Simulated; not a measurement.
System: Au, space group Fm-3m (No. 225).

Starting cell:
```
CELL_PARAMETERS angstrom
0.00000 -2.07904 -2.07904
-2.07904 0.00000 -2.07904
2.07904 2.07904 -4.15808
ATOMIC_POSITIONS crystal
Au 0.50000 0.50000 0.50000
Au 0.00000 0.00000 0.00000
```

Displacement pattern for amplitude 1 (x, y, z for each atom, in the order of the cell):
```
atom      x      y      z
 Au1   0.41   0.41   0.82
 Au2  -0.41  -0.41  -0.82
```

Computed with an electronic-structure code: a normal mode of the cell frozen into a crystal at growing amplitude, by plane-wave density functional theory with PAW datasets, free energies less that of the undisturbed cell; scalar-relativistic. Level: PBE, no spin polarisation.

```csv
setting,value
wave cutoff,420 eV
k mesh,24×24×24
occupations,Gaussian
smearing width,0.15 eV
k shift,"(0, 0, 0) (mesh steps)"
start,relaxed
```

The points at mode amplitude −0.09, −0.03, 0.06 and 0.12 follow from computed ones by symmetry.

What does the calculation give for the energy change and force along the mode against mode amplitude? The mode amplitude takes the values −0.120, −0.090, −0.060, −0.030, 0.000, 0.015, 0.030, 0.045, 0.060, 0.075, 0.090, 0.105, 0.120 Å.

The energy rises on both sides of the starting structure, which is therefore a minimum along this path. The energy change is 29.1 meV/cell at mode amplitude −0.120 Å and 29.1 meV/cell at 0.120 Å; the lowest computed point is at mode amplitude 0.000 Å (0.0 meV/cell). The force along the mode falls from 0.4778 eV/Å at mode amplitude −0.120 Å to −0.4778 eV/Å at 0.120 Å, and changes sign near 0.000 Å. The harmonic force constant k (E = k x²/2 near the start) is 4.09 eV/Å². The phonon wavenumber is 53.2 cm⁻¹.

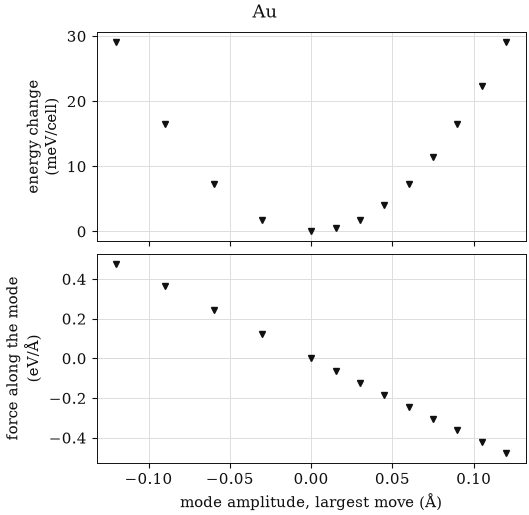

Time and hardware: 9 of the runs behind this (PBE single point; inputs of 2 atoms) took 26 to 78 s of wall time each (median 58 s), on 2 threads of Intel Xeon Platinum 8259CL (Skylake/Cascade Lake). Launch command: `dft run input.yaml --threads 2 --pin off --max-ram 5120MiB --backend cpu --events-out ev --progress --plain --runs-dir out`. The hosts were shared, and the program was a development build.
